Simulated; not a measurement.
# Relaxation around Hf on the Al site in Al₂O₃

Hf on the Al site in Al₂O₃, a crystal with space group R3̄c: charge state −1, in a supercell of 80 atoms. The atoms were relaxed with PBEsol.

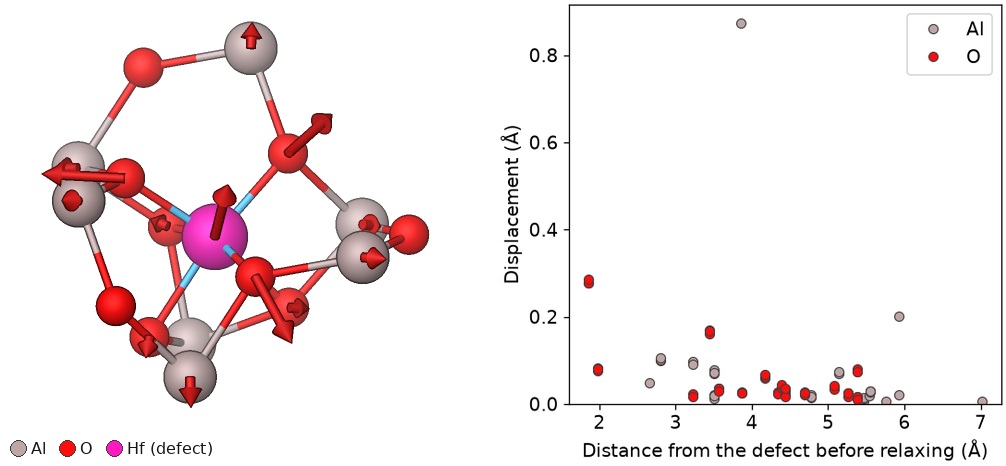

Left: the surroundings of the defect before relaxing, with arrows 5 times as long as the displacements. Right: how far each other atom moves.

The nearest neighbours of the Hf atom are six O. Their distance from it grows from 1.92 to 2.12 Å on average. Hf itself leaves the site's centre by 0.27 Å. The largest displacement of another atom is 0.87 Å; beyond 4.8 Å, half the shortest distance between a defect and its periodic image, no atom moves by more than 0.21 Å.

Run time: 93 s on 4 threads of Arm Neoverse V2, shared host (relaxation of atoms, PBEsol, HfAl31O48, 80 atoms, charge -1, k-mesh 1×1×1, cutoff 420 eV).
